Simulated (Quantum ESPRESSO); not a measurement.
# Neighbours in TiGa₃, shell by shell

TiGa₃ (space group I4/mmm, No. 139), a = 3.737 Å and c = 8.649 Å. This is the relaxed structure, by PBEsol in Quantum ESPRESSO.

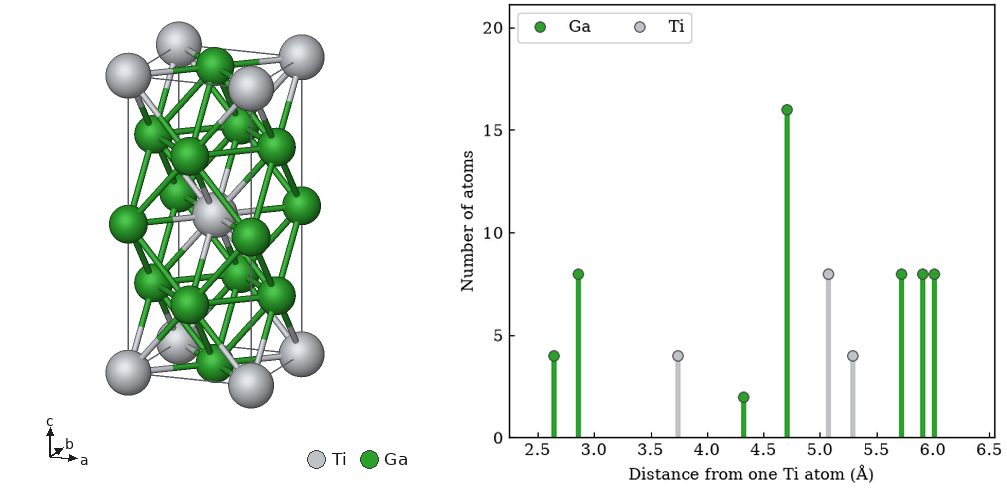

Counting outward from one Ti, the atoms come in shells: 4 Ga at 2.64 Å, 8 Ga at 2.86 Å, 4 Ti at 3.74 Å and 2 Ga at 4.32 Å. These are the distances at which a pair distribution function of the crystal peaks. The nearest other Ti atoms lie 3.74 Å away, 1.41 times as far as the first shell.

| distance (Å) | element | atoms |
| --- | --- | --- |
| 2.643 | Ga | 4 |
| 2.858 | Ga | 8 |
| 3.737 | Ti | 4 |
| 4.325 | Ga | 2 |
| 4.705 | Ga | 16 |
| 5.068 | Ti | 8 |
| 5.285 | Ti | 4 |
| 5.716 | Ga | 8 |
| 5.909 | Ga | 8 |
| 6.008 | Ga | 8 |

The relaxed cell's volume is 4.1 % smaller than the measured one.

The run (Quantum ESPRESSO's pw.x, cell relaxation, PBEsol, TiGa3, 4 atoms, k-mesh 12×12×12, cutoff 544.2 eV) took 5.1 min on 4 MPI ranks of Intel Xeon Platinum 8559C (Emerald Rapids), shared host.

[This study's Quantum ESPRESSO runs used version 7.5.]
